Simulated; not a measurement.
## Al_i (8-fold void) in Al2O3 (R-3c), charge +2

Aim: the structure, spin and electronic states of Al_i (8-fold void) in Al2O3 (R-3c) with charge +2. The model is a cell of 80 host atoms with 1 Al put in.

Calculated with an electronic-structure code; plane-wave PAW DFT, PBEsol; relaxation and single points of a defect supercell at fixed charge in a uniform background.

**1. Starting point**

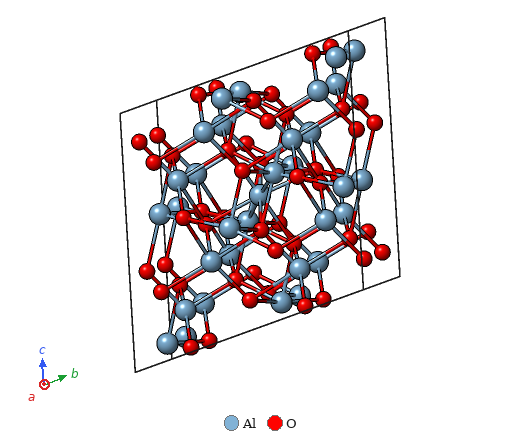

The cell as given, slightly off an axis (aluminium light blue, oxygen red). Bonds to atoms that aren't drawn are left out.

The cell holds 81 atoms: 33 Al and 48 O. Its edges and angles: a = 10.280 Å, b = 10.280 Å, c = 10.280 Å, α = 55.3°, β = 55.3°, γ = 55.3°. It derives from Al2O3 (space group R-3c). Nearest the centre at fractional (0.495, 0.496, 0.009): Al81 at 0.00 Å, Al63 at 1.93 Å, Al12 at 1.93 Å, O47 at 1.93 Å, O10 at 1.93 Å, O59 at 1.98 Å, O28 at 1.99 Å, O75 at 2.04 Å. The cell carries charge +2.

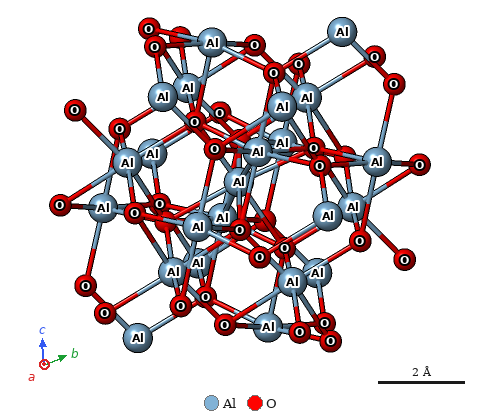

The atoms within 5 Å of the centre.

Structure file:

```xyz
81
Lattice="4.7739 2.7562 8.6765 -4.7739 2.7562 8.6765 0.0000 -5.5124 8.6765" Properties=species:S:1:pos:R:3 pbc="T T T"
Al    0.0000    0.0000    8.4326
Al    0.0000    0.0000   11.0896
Al    0.0000    0.0000    1.9252
Al    0.0000    0.0000    4.5822
O     0.9268   -1.3781    5.4228
O     1.6569    0.1136    7.5920
O    -1.6569   -0.1136    5.4228
O     0.7301    1.4917    5.4228
O    -0.7301   -1.4917    7.5920
O    -0.9268    1.3781    7.5920
Al    0.0000   -2.7562   12.7708
Al    0.0000   -2.7562   15.4279
Al    0.0000   -2.7562    6.2634
Al    0.0000   -2.7562    8.9205
O     0.9268   -4.1343    9.7611
O     1.6569   -2.6426   11.9302
O    -1.6569   -2.8698    9.7611
O     0.7301   -1.2645    9.7611
O    -0.7301   -4.2479   11.9302
O    -0.9268   -1.3781   11.9302
Al   -2.3869    1.3781   12.7708
Al   -2.3869    1.3781   15.4279
Al   -2.3869    1.3781    6.2634
Al   -2.3869    1.3781    8.9205
O    -1.4601    0.0000    9.7611
O    -0.7301    1.4917   11.9302
O    -4.0438    1.2645    9.7611
O    -1.6569    2.8698    9.7611
O    -3.1170   -0.1136   11.9302
O    -3.3137    2.7562   11.9302
Al   -2.3869   -1.3781   17.1091
Al   -2.3869   -1.3781   19.7662
Al   -2.3869   -1.3781   10.6017
Al   -2.3869   -1.3781   13.2588
O    -1.4601   -2.7562   14.0994
O    -0.7301   -1.2645   16.2685
O    -4.0438   -1.4917   14.0994
O    -1.6569    0.1136   14.0994
O    -3.1170   -2.8698   16.2685
O    -3.3137    0.0000   16.2685
Al    2.3869    1.3781   12.7708
Al    2.3869    1.3781   15.4279
Al    2.3869    1.3781    6.2634
Al    2.3869    1.3781    8.9205
O     3.3137    0.0000    9.7611
O     4.0438    1.4917   11.9302
O     0.7301    1.2645    9.7611
O     3.1170    2.8698    9.7611
O     1.6569   -0.1136   11.9302
O     1.4601    2.7562   11.9302
Al    2.3869   -1.3781   17.1091
Al    2.3869   -1.3781   19.7662
Al    2.3869   -1.3781   10.6017
Al    2.3869   -1.3781   13.2588
O     3.3137   -2.7562   14.0994
O     4.0438   -1.2645   16.2685
O     0.7301   -1.4917   14.0994
O     3.1170    0.1136   14.0994
O     1.6569   -2.8698   16.2685
O     1.4601    0.0000   16.2685
Al    0.0000    2.7562   17.1091
Al    0.0000    2.7562   19.7662
Al    0.0000    2.7562   10.6017
Al    0.0000    2.7562   13.2588
O     0.9268    1.3781   14.0994
O     1.6569    2.8698   16.2685
O    -1.6569    2.6426   14.0994
O     0.7301    4.2479   14.0994
O    -0.7301    1.2645   16.2685
O    -0.9268    4.1343   16.2685
Al    0.0000    0.0000   21.4474
Al    0.0000    0.0000   24.1045
Al    0.0000    0.0000   14.9400
Al    0.0000    0.0000   17.5970
O     0.9268   -1.3781   18.4376
O     1.6569    0.1136   20.6068
O    -1.6569   -0.1136   18.4376
O     0.7301    1.4917   18.4376
O    -0.7301   -1.4917   20.6068
O    -0.9268    1.3781   20.6068
Al   -0.0052    2.6798    8.6765
```

Known beforehand: the electronic dielectric constant, (3.30, 3.30, 3.26), and the static one, (9.72, 9.72, 11.81), computed on the host (DFPT, PBEsol).

The cell's shortest repeat is 9.5 Å.

Spin is on, and the cell's moment is fixed at 1 μB.

**2. Geometry, PBEsol**

Each atom starts 0.05 Å or so off its site in a random direction. Forces are taken at the zone centre alone. The cell holds 2 electrons fewer than the neutral one, with a uniform background that keeps it neutral on the whole. The electron count is odd, so at least one spin is unpaired; this run locks the moment at 1 μB.

Contents of qp2_M1.relax/input.yaml:

```yaml
crystal:
  lattice:
    - [2.38693371, 1.37809682, 4.33826903]
    - [-2.38693371, 1.37809682, 4.33826903]
    - [0.0, -2.75619364, 4.33826903]
  atoms:
    - { symbol: Al, position: [0.64792089, 0.64792089, 0.64792089] }
    - { symbol: Al, position: [0.85207911, 0.85207911, 0.85207911] }
    - { symbol: Al, position: [0.14792089, 0.14792089, 0.14792089] }
    - { symbol: Al, position: [0.35207911, 0.35207911, 0.35207911] }
    - { symbol: O, position: [0.44414023, 0.05585977, 0.75] }
    - { symbol: O, position: [0.94414023, 0.25, 0.55585977] }
    - { symbol: O, position: [0.05585977, 0.75, 0.44414023] }
    - { symbol: O, position: [0.75, 0.44414023, 0.05585977] }
    - { symbol: O, position: [0.25, 0.55585977, 0.94414023] }
    - { symbol: O, position: [0.55585977, 0.94414023, 0.25] }
  supercell: [2, 2, 2]
  defects:
    - { interstitial: { symbol: Al, position: [0.494839, 0.495925, 0.009237] } }
total_charge: 2
basis:
  ecutwfc: 420
  xc_grid: 2
hamiltonian:
  xc: pbesol
kpoints:
  mp_grid: { grid: [1, 1, 1] }
magnetization:
  spin_polarized: true
  initial_magnetization: 1
  spin_locking: { lock_magnetization: hard }
scf:
  occupations: { method: fixed }
  max_iter: 60
output:
  forces: true
  charged_corrections: { epsilon: [3.3, 3.3, 3.26], static_epsilon: [9.72, 9.72, 11.81] }
relax:
  f_tol: 0.02
  max_steps: 80
  random_displacement: { amplitude: 0.05, seed: 1818 }
checkpoint:
  write: "../qp2_M1.relax.run"
  compress: false
  write_wavefunctions: true
  write_every: 100000
```

Started as:

```bash
$ dft run input.yaml --threads 4 --pin off --max-ram 6594MiB --backend cpu --events-out ev --progress --plain --runs-dir out
```

Numbers of over 12 decimals in the logs are rounded to 6 here.

What it wrote:

```text
[... repeated set-up lines and file paths are left out, and long positions are rounded to six places ...]
Engine: dft, aarch64-unknown-linux-gnu
Pseudopotentials: kind: paw
Pseudopotential: Al, paw, valence charge 3, recommended cutoff 420 eV (normal), Al.paw
Pseudopotential: O, paw, valence charge 6, recommended cutoff 420 eV (normal), O.paw
Functional definition: PBEsol
  exchange = pbesol_x
  correlation = pbesol_c
Crystal: 81 atoms, lattice volume = 684.980 Å³
Basis set: ecut = 420 eV, 13367 PW (Γ), exchange–correlation on 144×144×144 points (8 copies of the dense FFT grid, shifted against one another)
Bands: 274, of which v1, the nominal top of the filled ones, is band 193 counted from 1 (192 counted from 0)
Symmetry: 1 space group operations
k-points: 1
Non-local potential: Al, projectors of the file, l = 0: 2, l = 1: 2, l = 2: 1
Non-local potential: O, projectors of the file, l = 0: 2, l = 1: 2, l = 2: 1
PAW form: soft (Blöchl's): semilocal exchange-correlation on the pseudo side does not see the compensation charge
PAW frozen core: Al, regenerated for the run's functional, and the local potential with it (the file was generated under x = pbe(κ = 0.804, μ = 0.219515), c = pbe(β = 0.066725))
PAW frozen core: O, regenerated for the run's functional, and the local potential with it (the file was generated under x = pbe(κ = 0.804, μ = 0.219515), c = pbe(β = 0.066725))
PAW one-centre angular grid: Al, 110 points (default); XC on 64 Gauss nodes
PAW one-centre angular grid: O, 110 points (default); XC on 64 Gauss nodes
Initial density: superposition of atomic densities (chi_scale 0.1, normalization cell, long waves kept (reshape's long-wave potential 0.23 eV rms))
Starting moments: Σ|m| = 1 μB on 81 of 81 sites
Initial wavefunctions: pseudopotential atomic-orbital guess
Functional: x = pbesol(κ = 0.804, μ = 0.123457), c = pbesol(β = 0.046)
SCF iter   1: F=—  HF=-44395.010412 eV  |F-HF|=—  |Δ(HF+E_count)|=         —  Δρ=6.26e-2 (↑6.23e-2 ↓6.26e-2)  dr2=1.03e2  dr2_m=1.32e-1  M=1.000 μB ∫|m|=1.006 μB  β_m=0.30  ethr=3.10e-3  ⟨swp⟩=5.0  Hψ=1690  notcnv=0  defer=158
preconditioner: auto → Resta (q_TF=auto, 2.478 Å⁻¹)  ε∞=3.3  [insulator: Δε(μ)=1.424 eV  Ē_g=18.354 eV  n_scr=174 (ndim 8)  ℏωp=27.8 eV  f_vac=0.000  ε∞_Penn≈3.3]
spin=Collinear: Resta preconditioning applied to the charge; magnetization (m = ρ↑ − ρ↓) channel mixes plain (no charge-response kernel on spin).
SCF iter   2: F=—  HF=-44370.837419 eV  |F-HF|=—  |Δ(HF+E_count)|=    2.42e1  Δρ=3.01e-2 (↑3.00e-2 ↓3.01e-2)  dr2=2.48e1  dr2_m=7.10e-2  M=1.000 μB ∫|m|=1.015 μB  β_m=0.43  ethr=3.10e-3  ⟨swp⟩=2.0  Hψ=938  notcnv=0  defer=155
SCF iter   3: F=—  HF=-44363.939758 eV  |F-HF|=—  |Δ(HF+E_count)|=    6.90e0  Δρ=1.33e-2 (↑1.32e-2 ↓1.33e-2)  dr2=2.40e0  dr2_m=1.25e-2  M=1.000 μB ∫|m|=1.065 μB  β_m=0.69  ethr=3.10e-3  ⟨swp⟩=2.0  Hψ=809  notcnv=0  defer=158
SCF iter   4: F=—  HF=-44363.467625 eV  |F-HF|=—  |Δ(HF+E_count)|=   4.72e-1  Δρ=1.18e-3 (↑1.18e-3 ↓1.03e-3)  dr2=2.29e-2  dr2_m=1.84e-4  M=1.000 μB ∫|m|=1.057 μB  β_m=0.77  ethr=6.23e-4  ⟨swp⟩=3.0  Hψ=677  notcnv=0  defer=159
SCF iter   5: F=—  HF=-44363.473409 eV  |F-HF|=—  |Δ(HF+E_count)|=   5.78e-3  Δρ=5.45e-4 (↑5.39e-4 ↓5.45e-4)  dr2=5.37e-3  dr2_m=1.78e-5  M=1.000 μB ∫|m|=1.051 μB  β_m=0.72  ethr=5.96e-6  ⟨swp⟩=3.0  Hψ=783  notcnv=0  defer=159
SCF iter   6: F=—  HF=-44363.473779 eV  |F-HF|=—  |Δ(HF+E_count)|=   3.70e-4  Δρ=1.84e-4 (↑1.84e-4 ↓1.81e-4)  dr2=6.68e-4  dr2_m=5.44e-6  M=1.000 μB ∫|m|=1.050 μB  β_m=0.78  ethr=1.39e-6  ⟨swp⟩=2.0  Hψ=934  notcnv=0  defer=159
SCF iter   7: F=—  HF=-44363.474038 eV  |F-HF|=—  |Δ(HF+E_count)|=   2.59e-4  Δρ=5.40e-5 (↑5.40e-5 ↓4.93e-5)  dr2=6.81e-5  dr2_m=5.79e-7  M=1.000 μB ∫|m|=1.050 μB  β_m=0.84  ethr=1.73e-7  ⟨swp⟩=2.0  Hψ=763  notcnv=0  defer=159
SCF iter   8: F=—  HF=-44363.474076 eV  |F-HF|=—  |Δ(HF+E_count)|=   3.87e-5  Δρ=4.58e-5 (↑4.58e-5 ↓3.64e-5)  dr2=3.76e-5  dr2_m=7.43e-7  M=1.000 μB ∫|m|=1.049 μB  β_m=0.69  ethr=2.60e-9  ⟨swp⟩=4.5  Hψ=1608  notcnv=0
SCF iter   9: F=-44363.474070 eV  HF=-44363.474071 eV  |F-HF|=1.14e-7  |Δ(HF+E_count)|=   5.84e-6  Δρ=6.93e-6 (↑6.93e-6 ↓6.13e-6)  dr2=8.23e-7  dr2_m=2.38e-8  M=1.000 μB ∫|m|=1.049 μB  ethr=2.60e-9  ⟨swp⟩=2.0  Hψ=1570  notcnv=0
SCF 1 converged in 9 iterations: F = -44363.474070 eV  dr2 = 8.23e-7
  greatest PAW one-centre occupation: 0.872 electrons in one spin orbital (limit 2), on the O atom at site 35 (counted from 0), in its partial waves of l = 0
relax step   1: F+E_penalty+E_count = -44363.47407044 eV  Δ(F+E_penalty+E_count) = +0.000e0 eV  max|allowed force component| = 1.380e1 eV/Å  Δτ_max = 0.0000 Å  (9 SCF iters, dr2 threshold 1.00e-5 eV, accepted)
[... the SCF cycles and remarks between the steps are left out from here to the last step ...]
relax step   2: F+E_penalty+E_count = -44368.88963827 eV  Δ(F+E_penalty+E_count) = -5.416e0 eV  max|allowed force component| = 6.709e0 eV/Å  Δτ_max = 0.1811 Å  (6 SCF iters, dr2 threshold 1.00e-4 eV, accepted)
relax step   3: F+E_penalty+E_count = -44371.90350740 eV  Δ(F+E_penalty+E_count) = -3.014e0 eV  max|allowed force component| = 1.113e0 eV/Å  Δτ_max = 0.2000 Å  (6 SCF iters, dr2 threshold 1.00e-4 eV, accepted)
relax step   4: F+E_penalty+E_count = -44371.86045823 eV  Δ(F+E_penalty+E_count) = +4.305e-2 eV  max|allowed force component| = 8.959e-1 eV/Å  Δτ_max = 0.1373 Å  (6 SCF iters, dr2 threshold 7.74e-5 eV, rejected (line search))
relax step   5: F+E_penalty+E_count = -44372.12549234 eV  Δ(F+E_penalty+E_count) = -2.220e-1 eV  max|allowed force component| = 8.427e-2 eV/Å  Δτ_max = 0.0687 Å  (8 SCF iters, accepted)
relax step   6: F+E_penalty+E_count = -44372.12704403 eV  Δ(F+E_penalty+E_count) = -1.552e-3 eV  max|allowed force component| = 1.034e-2 eV/Å  Δτ_max = 0.0045 Å  (5 SCF iters, dr2 threshold 4.44e-7 eV, accepted)
iter 1 solved again at ethr=4.18e-11 eV; its pass at ethr=3.10e-3 eV (dr2=1.61e-7 eV) is discarded
SCF iter   1: F=—  HF=-44372.127044 eV  |F-HF|=—  |Δ(HF+E_count)|=         —  Δρ=2.71e-6 (↑2.71e-6 ↓2.71e-6)  dr2=1.61e-7  dr2_m=1.05e-10  M=1.000 μB ∫|m|=1.026 μB  β_m=0.30  ethr=4.18e-11  ⟨swp⟩=1.0  Hψ=1246  notcnv=0  defer=153
SCF iter   2: F=-44372.127044 eV  HF=-44372.127044 eV  |F-HF|=1.50e-8  |Δ(HF+E_count)|=   3.33e-8  Δρ=1.06e-6 (↑1.04e-6 ↓1.06e-6)  dr2=2.96e-8  dr2_m=6.41e-11  M=1.000 μB ∫|m|=1.026 μB  ethr=2.60e-11  ⟨swp⟩=1.5  Hψ=1448  notcnv=0
SCF 7 converged in 2 iterations: F = -44372.127044 eV  dr2 = 2.96e-8
relax step   7: F+E_penalty+E_count = -44372.12704411 eV  Δ(F+E_penalty+E_count) = -8.086e-8 eV  max|allowed force component| = 1.031e-2 eV/Å  Δτ_max = 0.0000 Å  (2 SCF iters, accepted)
NSCF: frozen V_eff on 1 k-points
the band table was solved once a step of the walk had ended and its energy, with any forces and stress, was formed, with the checks that follow a solve (2847 applications of the Hamiltonian). They found nothing against the state; [...]
SCF converged after 2 iterations
Magnetization: 1.0000 μB (193.0000 up, 192.0000 down)
Absolute magnetization: 1.0270 μB (∫|ρ↑−ρ↓|, with the PAW one-centre terms)
Spin contamination: 0.0001 ħ² per cell (⟨S²⟩ above its minimum at these occupations)
Per-site moments (μB) at R_I (Å): [(0.00476103, 0.746264), (0.00416377, 0.755560), (0.00347979, 0.759477), [... 78 left out ...]
Free energy (F): -44372.127044 eV
Harris-Foulkes:  -44372.127044 eV  (|F-HF|=1.50e-8)
Internal energy: -44372.127044 eV  (E = F + TS)
E sigma→0 (E₀):  -44372.127044 eV
Fermi energy:    13.607565 (↑ 13.607565, ↓ 7.767443) eV
--- Per-component energies (eV) ---
  E_band       = 532.150368
  E_kinetic    = 9448.397928
  E_local      = -15784.415330  (includes V_loc(G=0)·N_el)
  E_nonlocal   = 2621.567149
  E_hartree    = 5836.557598
  E_xc         = -4877.860500
  E_vxc        = -5559.128015  (∫ρ·V_xc dr)
  E_paw        = -22348.424648  (= ΣΔE_a)
  E_vpaw       = -1867.508163  (= ΣTr[D̂ρ^β])
  E_aug_tail   = 0.120926  (compensation charges beyond the density's cutoff)
  E_ewald      = -19270.395573
  E_core_change = 2.325407  (= ΣΔE_core)
  E_smearing   = -0.000000  (= −TS)
  E_closure    = -0.000000  (closes the sum)
  E_deformation_potential = 37.889077  (in the stress; not in F)
  Σ components = -44372.127044   (vs F -44372.127044, Δ=0.00e0)
--- Forces (eV/Å), atoms counted from 1 ---
  atom   1  Al     0.00039475     0.00256408     0.00084743
  atom   2  Al    -0.00099842     0.00179849    -0.00284972
  [... 7 atoms left out ...]
  atom  10  O     -0.00317427    -0.00377419    -0.00025810
  [... 1 atom left out ...]
  atom  12  Al     0.00143528     0.00128511    -0.00738896
  [... 15 atoms left out ...]
  atom  28  O     -0.00544199    -0.00005856     0.00142093
  [... 7 atoms left out ...]
  atom  36  O     -0.00188325     0.00442509    -0.00054549
  [... 10 atoms left out ...]
  atom  47  O      0.00159450    -0.00475800     0.00011721
  [... 11 atoms left out ...]
  atom  59  O      0.00532533    -0.00078417    -0.00041925
  [... 3 atoms left out ...]
  atom  63  Al    -0.00007427    -0.00102137     0.01031426
  [... 11 atoms left out ...]
  atom  75  O      0.00314003     0.00396004     0.00046806
  [... 5 atoms left out ...]
  atom  81  Al    -0.00109968     0.00035297    -0.00198895
  max |Σ_I F_I| component: 3.78e-6 eV/Å
--- Charged-cell corrections in eV (Makov–Payne, q = +2.000 e, ε = [9.720, 9.720, 11.810]) ---
  F (periodic)     = -44372.127044  (uncorrected; the corrections below are reported, never added to it)
  E_corr1          = +0.909765  (monopole, q²α_M/2ε̄L, of the cell on which ε is isotropic)
  F Makov-Payne    = -44371.217280  (F + E_corr1; no measured alignment; for a localised charge, not one spread in a band: unchecked)
  no potential alignment in this run, which stands beside a crystal: run the host's input off dft write-host-input, and read the two finished runs by dft place-levels (neither reads a slab, a wire or a sheet, whose cell leaves a vacuum)
--- Band table (eV) ---
  k-point 0 ↑: bands = ["-11.6526", "-10.8193", "-10.5901", "-10.4475", [... 266 left out ...] "20.6199", "20.6199", "20.6768", "20.7057"]
  k-point 0 ↓: bands = ["-11.6326", "-10.8028", "-10.5718", "-10.4285", [... 266 left out ...] "20.6593", "20.6593", "20.7161", "20.7430"]
--- Relaxed structure (7 steps of the walk, 6 accepted, 0 SCFs on fresh bases) ---
  F+E_penalty+E_count = -44372.12704411 eV   max|allowed force component| = 1.031e-2 eV/Å
  atoms:
    - { symbol: Al, position: [0.318481, 0.317349, 0.332738] }
    - { symbol: Al, position: [0.424685, 0.426419, 0.428773] }
    [... 7 atoms left out ...]
    - { symbol: O, position: [0.296065, 0.463615, 0.115850] }
    [... 1 atom left out ...]
    - { symbol: Al, position: [0.410883, 0.410194, 0.911026] }
    [... 15 atoms left out ...]
    - { symbol: O, position: [0.384499, 0.703453, 0.035985] }
    [... 7 atoms left out ...]
    - { symbol: O, position: [0.464343, 0.615023, 0.796161] }
    [... 10 atoms left out ...]
    - { symbol: O, position: [0.535916, 0.383775, 0.204274] }
    [... 11 atoms left out ...]
    - { symbol: O, position: [0.615753, 0.295340, 0.964438] }
    [... 3 atoms left out ...]
    - { symbol: Al, position: [0.589343, 0.588620, 0.089408] }
    [... 11 atoms left out ...]
    - { symbol: O, position: [0.704185, 0.535182, 0.884588] }
    [... 5 atoms left out ...]
    - { symbol: Al, position: [0.500138, 0.499386, 0.000222] }
```

Run time: 61 s. Hardware: 4 threads of Arm Neoverse V2, shared host; peak memory 1.4 GiB; 3.9 min of CPU time.

The steps of the relaxation:

| step | energy less that of the first step (eV) | largest force component (eV/Å) |
| --- | --- | --- |
| 1 | 0.0000 | 13.8050 |
| 2 | -5.4156 | 6.7087 |
| 3 | -8.4294 | 1.1128 |
| 4 | -8.3864 | 0.8959 |
| 5 | -8.6514 | 0.0843 |
| 6 | -8.6530 | 0.0103 |
| 7 | -8.6530 | 0.0103 |

Relaxation step 4 was tried and not accepted.

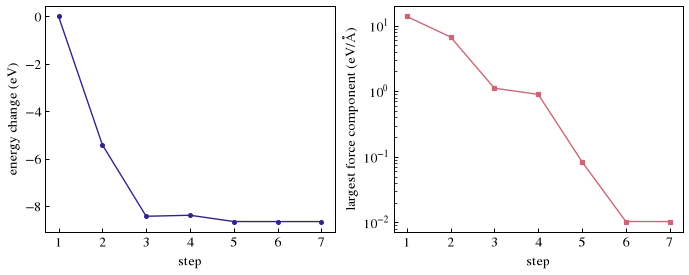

Energy and largest force along the relaxation.

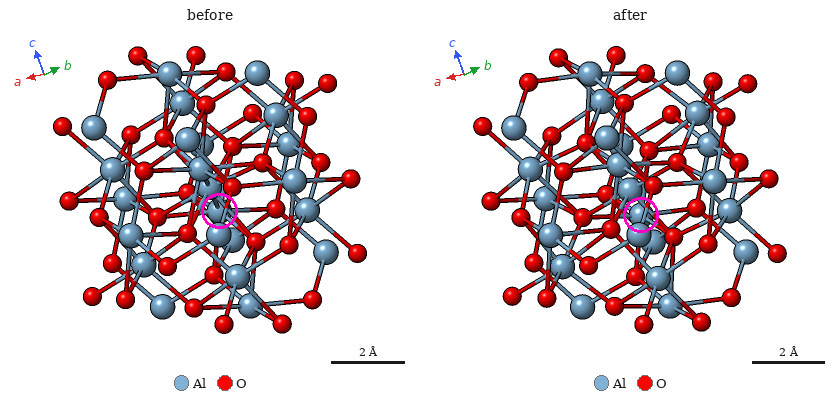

Before and after: the atoms that start within 5 Å of the centre. Al12, which moves most, is ringed if it is among them.

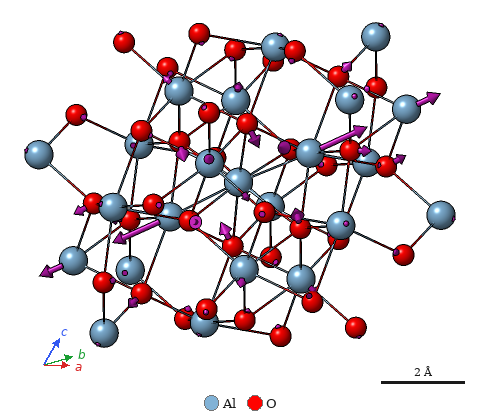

Displacements in the relaxation from the typed sites near the centre, exaggerated, the mean shift taken out; the longest in the cell stands for 0.40 Å.

The atoms that moved most (Å, from the sites as typed, ahead of the random displacement, the mean shift of all atoms taken out):

| atom | dx | dy | dz | length |
| --- | --- | --- | --- | --- |
| Al12 | 0.000 | -0.001 | -0.397 | 0.397 |
| Al63 | 0.000 | -0.001 | 0.397 | 0.397 |
| Al11 | 0.000 | -0.001 | -0.202 | 0.202 |
| Al64 | 0.000 | -0.001 | 0.202 | 0.202 |
| O36 | 0.007 | -0.148 | 0.007 | 0.148 |
| O75 | -0.124 | -0.081 | -0.007 | 0.148 |
| O28 | 0.131 | -0.068 | -0.007 | 0.147 |
| O59 | -0.131 | 0.066 | 0.007 | 0.147 |

The largest force component ends at 0.0103 eV/Å, within the tolerance of 0.02 eV/Å. The energy fell by 8.65 eV, counted from the randomly displaced start.

Neighbours of Al81 at the end:

| atom | distance (Å) |
| --- | --- |
| O59 | 1.869 |
| O47 | 1.869 |
| O75 | 1.869 |
| O28 | 1.869 |
| O36 | 1.869 |
| O10 | 1.869 |
| Al63 | 2.322 |
| Al12 | 2.322 |

[end of part 1 of 2]

[Logs are printed without paths, hosts, clocks, repeated set-up lines and the standing remarks that a program may print on its own settings, such as how far it seeks lower states.]

[Hosts, paths, dates, database ids (printed as entryN), source tags and the programs' standing remarks are cut or masked in the printed files.]

[A defect's name tells the site on which it was built; relaxed atoms can leave that site.]

[For some hosts the program warned that the k-mesh of the response run may be too coarse for force constants and the static dielectric constant; such warnings are not shown here.]
